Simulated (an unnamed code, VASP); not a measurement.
**CaSe: VASP beside the unnamed code**

One calculation is typed for both programs; each brings its own data sets and cutoff. How far apart do they land? The cell comes out of the VASP series on this material, whose earlier steps may have relaxed, scaled or displaced it; both programs get it as it stands.

Calculated with the unnamed code; plane waves, with VASP 6.6.1 beside it; relaxation of cell and atoms at LDA.

## Step 1: The starting structure

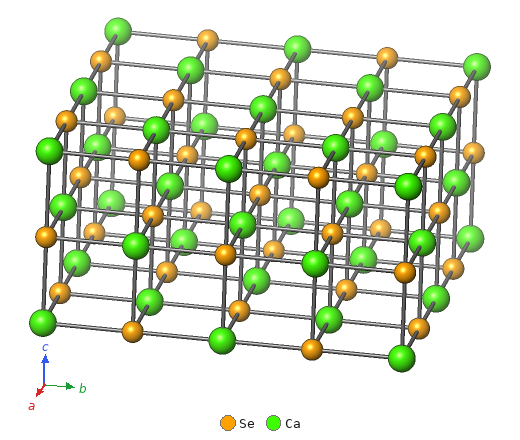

The cell as given, slightly off an axis (selenium orange, calcium green). 2×2×1 cells are drawn. This picture shows the conventional cell, with its axes. Some periodic images of atoms are drawn too.

Coordinates:

```xyz
2
Lattice="0.0000 2.9003 2.9003 2.9003 0.0000 2.9003 2.9003 2.9003 0.0000" Properties=species:S:1:pos:R:3 pbc="T T T"
Se    2.9003    2.9003    2.9003
Ca    0.0000    0.0000    0.0000
```

## Step 2: VASP: relaxation of cell and atoms, LDA

The relaxed volume is the usual yardstick between codes: its relative difference is about their pressure difference at one cell divided by the bulk modulus.

Lines of VASP's logs that name or quote its potential files are left out.

INCAR

```
SYSTEM = CaSe
PREC = Accurate
ENCUT = 450
EDIFF = 1E-06
NELM = 100
ISMEAR = 0
SIGMA = 0.03
LREAL = .FALSE.
ALGO = Normal
GGA = CA
NBANDS = 14
LORBIT = 11
LWAVE = .FALSE.
LCHARG = .FALSE.
KPAR = 4
IBRION = 2
NSW = 50
ISIF = 3
EDIFFG = -0.006
```

POSCAR

```
CaSe
1.0
    0.0000000000      2.9003081780      2.9003081780
    2.9003081780      0.0000000000      2.9003081780
    2.9003081780      2.9003081780      0.0000000000
Se Ca
1 1
Direct
    0.5000000000      0.5000000000      0.5000000000
    0.0000000000      0.0000000000      0.0000000000
```

KPOINTS

```
Automatic mesh
0
Gamma
6 6 6
0 0 0
```

PAW data sets: Se and Ca_sv (LDA family, release 64).

On the command line:

```console
> mpirun -np 4 vasp_std
```

Numbers of over 12 decimals in the logs are rounded to 6 here.

Output:

```text
[banner, memory and clock lines left out]
running    4 mpi-ranks, on    1 nodes
 distrk:  each k-point on    1 cores,    4 groups
 distr:  one band on    1 cores,    1 groups

 POSCAR found type information on POSCAR SeCa
 POSCAR found :  2 types and       2 ions
 LDA part: xc-table for (Slater(with rela. corr.)+CA(PZ))
 , standard interpolation
 POSCAR, INCAR and KPOINTS ok, starting setup
 FFT: planning ... GRIDC
 FFT: planning ... GRID_SOFT
 FFT: planning ... GRID
 WAVECAR not read
 entering main loop
       N       E                     dE             d eps       ncg     rms          rms(c)
DAV:   1     0.977370585134E+02    0.97737E+02   -0.70330E+03   448   0.952E+02
DAV:   2    -0.649079965790E+01   -0.10423E+03   -0.99802E+02   556   0.246E+02
DAV:   3    -0.105846010130E+02   -0.40938E+01   -0.40615E+01   606   0.469E+01
DAV:   4    -0.107745237154E+02   -0.18992E+00   -0.18985E+00   612   0.890E+00
DAV:   5    -0.107760900876E+02   -0.15664E-02   -0.15663E-02   594   0.889E-01    0.441E+00
DAV:   6    -0.106144617462E+02    0.16163E+00   -0.21446E-01   532   0.243E+00    0.261E+00
DAV:   7    -0.105839012854E+02    0.30560E-01   -0.89825E-02   614   0.200E+00    0.767E-01
DAV:   8    -0.105821502349E+02    0.17511E-02   -0.75132E-03   556   0.752E-01    0.812E-02
DAV:   9    -0.105821063963E+02    0.43839E-04   -0.47717E-04   548   0.234E-01    0.467E-02
DAV:  10    -0.105821188627E+02   -0.12466E-04   -0.75861E-05   590   0.562E-02    0.168E-02
DAV:  11    -0.105821206893E+02   -0.18265E-05   -0.11629E-05   502   0.370E-02    0.474E-03
DAV:  12    -0.105821206525E+02    0.36827E-07   -0.36926E-07   308   0.683E-03
   1 F= -.10582121E+02 E0= -.10582121E+02  d E =-.105821E+02
 curvature:   0.00 expect dE= 0.000E+00 dE for cont linesearch  0.000E+00
 trial: gam= 0.00000 g(F)=  0.324E-60 g(S)=  0.254E-06 ort = 0.000E+00 (trialstep = 0.100E+01)
 search vector abs. value=  0.255E-06
 reached required accuracy - stopping structural energy minimisation
```

OUTCAR, selected parts (step 2):

```text
ion  position               nearest neighbor table
   1  0.500  0.500  0.500-   2 2.90   2 2.90   2 2.90   2 2.90   2 2.90   2 2.90
   2  0.000  0.000  0.000-   1 2.90   1 2.90   1 2.90   1 2.90   1 2.90   1 2.90

  LATTYP: Found a face centered cubic cell.
 ALAT       =     5.8006163560

 Subroutine GETGRP returns: Found 48 space group operations
 (whereof 48 operations were pure point group operations)

The static configuration has the point symmetry O_h .

 Found     16 irreducible k-points:

   k-points           NKPTS =     16   k-points in BZ     NKDIM =     16   number of bands    NBANDS=     14

   dimension x,y,z NGX =    28 NGY =   28 NGZ =   28
   dimension x,y,z NGXF=    56 NGYF=   56 NGZF=   56

   ENCUT  =  450.0 eV  33.07 Ry    5.75 a.u.   7.09  7.09  7.09*2*pi/ulx,y,z

   NELECT =      16.0000    total number of electrons

 k-points in reciprocal lattice and weights: Automatic mesh
   0.00000000  0.00000000  0.00000000       0.005
   0.16666667  0.00000000  0.00000000       0.037
   0.33333333  0.00000000  0.00000000       0.037
   0.50000000  0.00000000  0.00000000       0.019
   0.16666667  0.16666667  0.00000000       0.028
   0.33333333  0.16666667  0.00000000       0.111
   0.50000000  0.16666667  0.00000000       0.111
  -0.33333333  0.16666667  0.00000000       0.111
  -0.16666667  0.16666667  0.00000000       0.056
[...]
-0.33333333  0.33333333  0.16666667       0.111
  -0.33333333  0.50000000  0.16666667       0.056

 average (electrostatic) potential at core
       1 -59.9932       2 -45.2831

 E-fermi :   2.9524

 k-point     1 :       0.0000    0.0000    0.0000
  band No.  band energies     occupation
    ...
      4     -17.6344      2.00000
      5      -9.2697      2.00000
      6       2.7809      2.00000
      7       2.7809      2.00000
      8       2.7809      2.00000
      9       6.2119      0.00000
     10       6.2921      0.00000
     11       6.2921      0.00000
     12       6.2921      0.00000
     13       6.9626      0.00000
    ...

 k-point     2 :       0.1667    0.0000    0.0000
  band No.  band energies     occupation
    ...
      4     -17.6370      2.00000
      5      -9.0802      2.00000
      6       1.4849      2.00000
      7       2.3263      2.00000
      8       2.3263      2.00000
      9       6.2773      0.00000
     10       6.6816      0.00000
     11       6.6816      0.00000
     12       7.7211      0.00000
     13       7.7451      0.00000
    ...

 k-point     3 :       0.3333    0.0000    0.0000
  band No.  band energies     occupation
    ...
      4     -17.6421      2.00000
      5      -8.6680      2.00000
      6      -0.1381      2.00000
      7       1.6758      2.00000
      8       1.6758      2.00000
      9       6.6144      0.00000
     10       7.5767      0.00000
     11       7.5767      0.00000
     12       9.0004      0.00000
     13       9.3460      0.00000
    ...

  Total        0.0018753      0.0018753      0.0018753      0.0000000      0.0000000     -0.0000000
  in kB        0.0615782      0.0615782      0.0615782      0.0000000      0.0000000     -0.0000000
  external PRESSURE =       0.0615782 kB  Pullay stress =       0.0000000 kB

  energy-cutoff  :      450.00
  volume of cell :       48.79
      direct lattice vectors                 reciprocal lattice vectors
     0.000000000  2.900308178  2.900308178    -0.172395473  0.172395473  0.172395473
     2.900308178  0.000000000  2.900308178     0.172395473 -0.172395473  0.172395473
     2.900308178  2.900308178  0.000000000     0.172395473  0.172395473 -0.172395473

 POSITION                                       TOTAL-FORCE (eV/Angst)
 -----------------------------------------------------------------------------------
      2.90031      2.90031      2.90031         0.000000      0.000000      0.000000
      0.00000      0.00000      0.00000        -0.000000     -0.000000     -0.000000
 -----------------------------------------------------------------------------------
    total drift:                                0.000000      0.000000      0.000000

  FREE ENERGIE OF THE ION-ELECTRON SYSTEM (eV)
  ---------------------------------------------------
  free  energy   TOTEN  =       -10.5821206525 eV

  energy  without entropy=      -10.5821206525  energy(sigma->0) =      -10.58212065

 reached required accuracy - stopping structural energy minimisation

 total charge
# of ion       s       p       d       tot
------------------------------------------
    1        1.436   2.505   0.006   3.948
    2        2.037   5.850   0.275   8.162
--------------------------------------------------
tot          3.473   8.355   0.281  12.110

[... 3 further parts left out ...]
```

## Step 3: unnamed code: relaxation of cell and atoms, LDA

The unnamed code runs on its default PAW (the set named soft_2) files.

The same cell, functional (in two slightly different forms), mesh and smearing now go to the unnamed code, which takes its cutoff from its data sets.

input.yaml

```yaml
crystal:
  lattice:
    - [0.0, 2.900308178, 2.900308178]
    - [2.900308178, 0.0, 2.900308178]
    - [2.900308178, 2.900308178, 0.0]
  atoms:
    - { symbol: Se, position: [0.5, 0.5, 0.5] }
    - { symbol: Ca, position: [0.0, 0.0, 0.0] }
hamiltonian:
  xc: lda
  pseudopotentials: { kind: paw }
kpoints:
  mp_grid: { grid: [6, 6, 6] }
scf:
  occupations: { method: gaussian, width: 0.03 }
relax:
  f_tol: 0.01
  max_steps: 60
  cell: { stress_tol: 0.05 }
output:
  forces: true
  stress: true
```

On the command line:

```console
> dft run input.yaml --threads 4 --pin off --max-ram 9216MiB --backend cpu --events-out ev --progress --plain --runs-dir out
```

Output:

```text
Engine: dft, aarch64-unknown-linux-gnu
Pseudopotentials: kind: paw
Pseudopotential: Se, paw, valence charge 16, recommended cutoff 420 eV (normal), Se.paw
Pseudopotential: Ca, paw, valence charge 10, recommended cutoff 420 eV (normal), Ca.paw
Functional definition: SPW92
  exchange = slater_x
  correlation = pw_c
Crystal: 2 atoms, lattice volume = 48.794 Å³
Basis set: ecut = 420 eV, 941 PW (Γ)
Bands: 17, of which v1, the nominal top of the filled ones, is band 13 counted from 1 (12 counted from 0)
Symmetry: 48 space group operations
Space group: Fm-3m (ITA 225), of the structure as read, at distance tolerance 3.7e-5 Å
k-points: 16 of 216
Non-local potential: Se, projectors of the file, l = 0: 2, l = 1: 2, l = 2: 3, l = 3: 1
Non-local potential: Ca, projectors of the file, l = 0: 3, l = 1: 2, l = 2: 2
PAW form: soft (Blöchl's): semilocal exchange-correlation on the pseudo side does not see the compensation charge
PAW frozen core: Se, regenerated for the run's functional, and the local potential with it (the file was generated under x = pbe(κ = 0.804, μ = 0.219515), c = pbe(β = 0.066725))
PAW frozen core: Ca, regenerated for the run's functional, and the local potential with it (the file was generated under x = pbe(κ = 0.804, μ = 0.219515), c = pbe(β = 0.066725))
PAW one-centre angular grid: Se, 590 points (default); XC on 64 Gauss nodes
PAW one-centre angular grid: Ca, 110 points (default); XC on 64 Gauss nodes
Initial density: superposition of atomic densities (neutral atoms: chi_scale 0, normalization atom), corrected by the library's trained network
Initial wavefunctions: pseudopotential atomic-orbital guess
Functional: x = slater, c = lda
SCF iter   1: F=—  HF=-7160.091661 eV  |F-HF|=—  |Δ(HF+E_count)|=         —  Δρ=4.87e-3  dr2=5.56e-3  ethr=1.77e-3  ⟨swp⟩=6.8  Hψ=1556  notcnv=0
preconditioner: auto → none  [insulator: Δε(μ)=1.718 eV  Ē_g=9.046 eV  σ=0.030 eV  W_gap=1.00  n_scr=14 (ndim 8)  ℏωp=15.0 eV  f_vac=0.000  D(μ)=0.00/eV (n_scr^D=0)  ε∞_Penn≈3.8]
SCF iter   2: F=—  HF=-7160.090543 eV  |F-HF|=—  |Δ(HF+E_count)|=   1.12e-3  Δρ=2.28e-3  dr2=1.25e-3  ethr=2.14e-5  ⟨swp⟩=2.8  Hψ=584  notcnv=0
SCF iter   3: F=—  HF=-7160.090519 eV  |F-HF|=—  |Δ(HF+E_count)|=   2.44e-5  Δρ=7.42e-4  dr2=3.22e-4  ethr=4.79e-6  ⟨swp⟩=2.0  Hψ=376  notcnv=0
SCF iter   4: F=—  HF=-7160.090398 eV  |F-HF|=—  |Δ(HF+E_count)|=   1.21e-4  Δρ=1.52e-4  dr2=3.91e-6  ethr=1.24e-6  ⟨swp⟩=3.0  Hψ=501  notcnv=0
SCF iter   5: F=—  HF=-7160.090401 eV  |F-HF|=—  |Δ(HF+E_count)|=   2.85e-6  Δρ=1.42e-5  dr2=2.98e-8  ethr=1.51e-8  ⟨swp⟩=1.1  Hψ=287  notcnv=0
SCF iter   6: F=-7160.090401 eV  HF=-7160.090401 eV  |F-HF|=1.35e-9  |Δ(HF+E_count)|=   1.17e-9  Δρ=3.39e-6  dr2=2.92e-9  ethr=1.15e-10  ⟨swp⟩=2.0  Hψ=946  notcnv=0
SCF 1 converged in 6 iterations: F = -7160.090401 eV  dr2 = 2.92e-9
  greatest PAW one-centre occupation: 1.000 electrons in one spin orbital (limit 2), on the Se atom at site 0 (counted from 0), in its partial waves of l = 2
relax step   1: F+E_penalty+E_count = -7160.09040061 eV  Δ(F+E_penalty+E_count) = +0.000e0 eV  max|allowed force component| = 4.707e-29 eV/Å  Δτ_max = 0.0000 Å  P = -0.265 GPa  Ω = 48.794 Å³  (6 SCF iters, dr2 threshold 1.00e-7 eV, accepted)
[...]
relax step   2: F+E_penalty+E_count = -7160.09057213 eV  Δ(F+E_penalty+E_count) = -1.715e-4 eV  max|allowed force component| = 3.629e-29 eV/Å  Δτ_max = 0.0000 Å  P = +0.141 GPa  Ω = 48.447 Å³  energy of the carried Pulay correction = +3.489e-5 eV  (4 SCF iters, dr2 threshold 1.76e-7 eV, accepted)
[...]
relax step   3: F+E_penalty+E_count = -7160.09061251 eV  Δ(F+E_penalty+E_count) = -4.038e-5 eV  max|allowed force component| = 6.705e-30 eV/Å  Δτ_max = 0.0000 Å  P = -0.001 GPa  Ω = 48.567 Å³  energy of the carried Pulay correction = +2.278e-5 eV  (4 SCF iters, dr2 threshold 5.00e-8 eV, accepted)
[...]
relax step   4: F+E_penalty+E_count = -7160.09058932 eV  Δ(F+E_penalty+E_count) = +2.319e-5 eV  max|allowed force component| = 6.409e-30 eV/Å  Δτ_max = 0.0000 Å  P = -0.001 GPa  Ω = 48.567 Å³  stress off target by 1.09e-3 GPa  SCF on the basis re-selected at this cell (its energy is not comparable with the rows above)  (4 SCF iters)
basis re-selected at this cell: Δ(F+E_penalty+E_count) = +2.319e-5 eV, ΔP = -0.000 GPa vs the last step (what re-selecting the basis moved, of the pressure what is left beyond the Pulay correction that the steps carried, after the strain that the cell walked since its last selection, with what the two solves' SCF thresholds leave and, on support functions, any second-order correction that the steps lacked; it is no m [...]
SCF converged after 4 iterations
Free energy (F): -7160.090589 eV
Harris-Foulkes:  -7160.090589 eV  (|F-HF|=1.82e-12)
Internal energy: -7160.090589 eV  (E = F + TS)
E sigma→0 (E₀):  -7160.090589 eV
Fermi energy:    8.423467 eV
--- Per-component energies (eV) ---
  E_band       = -499.573199
  E_kinetic    = 400.146609
  E_local      = -3132.621440  (includes V_loc(G=0)·N_el)
  E_nonlocal   = -523.295983
  E_hartree    = 1439.363487
  E_xc         = -241.110831
  E_vxc        = -271.503979  (∫ρ·V_xc dr)
  E_paw        = -2642.496352  (= ΣΔE_a)
  E_vpaw       = 148.975192  (= ΣTr[D̂ρ^β])
  E_aug_tail   = -0.000622  (compensation charges beyond the density's cutoff)
  E_ewald      = -2462.575985
  E_core_change = 2.500528  (= ΣΔE_core)
  E_smearing   = -0.000000  (= −TS)
  E_closure    = -0.000000  (closes the sum)
  Σ components = -7160.090589   (vs F -7160.090589, Δ=0.00e0)
--- Forces (eV/Å), atoms counted from 1 ---
  atom   1  Se     0.00000000    -0.00000000     0.00000000
  atom   2  Ca    -0.00000000     0.00000000    -0.00000000
  max |Σ_I F_I| component: 1.24e-29 eV/Å
--- Stress (GPa, compression-positive) ---
       -0.001091      -0.000000      -0.000000
       -0.000000      -0.001091      -0.000000
       -0.000000      -0.000000      -0.001091
  P = ⅓ Tr σ = -0.0011 GPa (-0.011 kbar)
--- Relaxed structure (3 steps of the walk, 3 accepted, 1 SCFs on fresh bases) ---
  F+E_penalty+E_count = -7160.09058932 eV   max|allowed force component| = 6.409e-30 eV/Å   (the final SCF, on the basis selected at the relaxed cell)
  cell:  # Å, volume = 48.5670 Å³
    - [0, 2.895812, 2.895812]
    - [2.895812, 0, 2.895812]
    - [2.895812, 2.895812, 0]
  atoms:
    - { symbol: Se, position: [0.5, 0.5, 0.5] }
    - { symbol: Ca, position: [0, 0, 0] }
```

Run time: 2.5 s. Hardware: 4 threads of Arm Neoverse V1, shared host; peak memory 0.35 GiB.

## Step 4: Side by side

Known differences besides the PAW data sets themselves: the two LDA forms differ slightly; both relaxations stop at a tolerance, which leaves soft axes loose, and VASP keeps its plane-wave basis; the data sets hold 26 valence electrons in the unnamed code (default PAW (the set named soft_2) files) and 16 in VASP; the cutoff is 420 eV in the unnamed code and 450 eV in VASP; the unnamed code makes its cores anew for this functional, VASP keeps those of its LDA data sets; the unnamed code adds a Pulay correction to the stress that steers its cell, VASP none. Total energies have different zeros and are not compared.

Compared:

```tsv
quantity	unnamed code	VASP	difference
volume (Å³)	48.57	48.79	-0.46 %
edge a after relaxation, in the typed setting (Å)	4.095	4.102	-0.16 %
```

The walks stopped with 0.00 GPa left in the unnamed code and 0.01 GPa in VASP; each walk ends within a tolerance, so the volume difference is uncertain by about these residues over the bulk modulus, most in soft cells.

## Step 5: Results

- difference in volume (relaxation of cell and atoms, LDA): -0.46 %

In words: The difference in volume is -0.46 % (relaxation of cell and atoms, LDA), within the 1.2 % picked in this series as the mark of a large difference, as far as the stopping tolerances let one tell. How closely two codes agree says nothing of how well the functional describes the real material.

[Lines on the potential files, build, host, timing and source positions are cut from VASP's logs without a mark.]

[Logs are printed without paths, hosts, clocks, repeated set-up lines and the standing remarks that a program may print on its own settings, such as how far it seeks lower states.]

[Hosts, paths, dates, database ids (printed as entryN), source tags and the programs' standing remarks are cut or masked in the printed files.]
